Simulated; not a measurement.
# Phonon branches of TiAl₃

TiAl₃, tetragonal, space group I4/mmm (No. 139), a = 3.845 Å and c = 8.621 Å. The plot shows phonons computed with PBE by density-functional perturbation theory on 4 × 4 × 4 wavevectors (a plane-wave cutoff of 420 eV and 12 × 12 × 12 k-points), at the computed lattice constants. The density of states is smoothed a little. Dots mark the points of the path between which the lines are smooth curves.

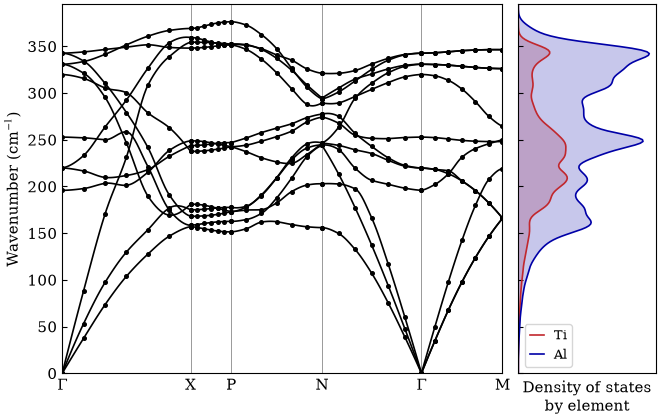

**What is the highest frequency on the path, in cm⁻¹ and in THz?** 376 cm⁻¹, which is 11.28 THz.

**How many atoms does the primitive cell hold, judging by the number of branches?** Four: there are 12 branches, three for each atom.

**Which of the acoustic branches coincide along a line from Γ?** Along Γ–M, for example, the two lowest branches coincide: they are the transverse acoustic pair, which reaches 166 cm⁻¹ at M.

The run says nothing on whether this crystal structure is the stable one.

Run time: 2.1 min on 1 × NVIDIA GB200 (shared by up to 2 runs) with 16 threads of Arm Neoverse V2, shared host (DFPT phonons and electron-phonon coupling, PBE, TiAl3, 4 atoms, k-mesh 12×12×12, cutoff 420 eV, q-mesh 4×4×4, dense mesh 20×20×20).
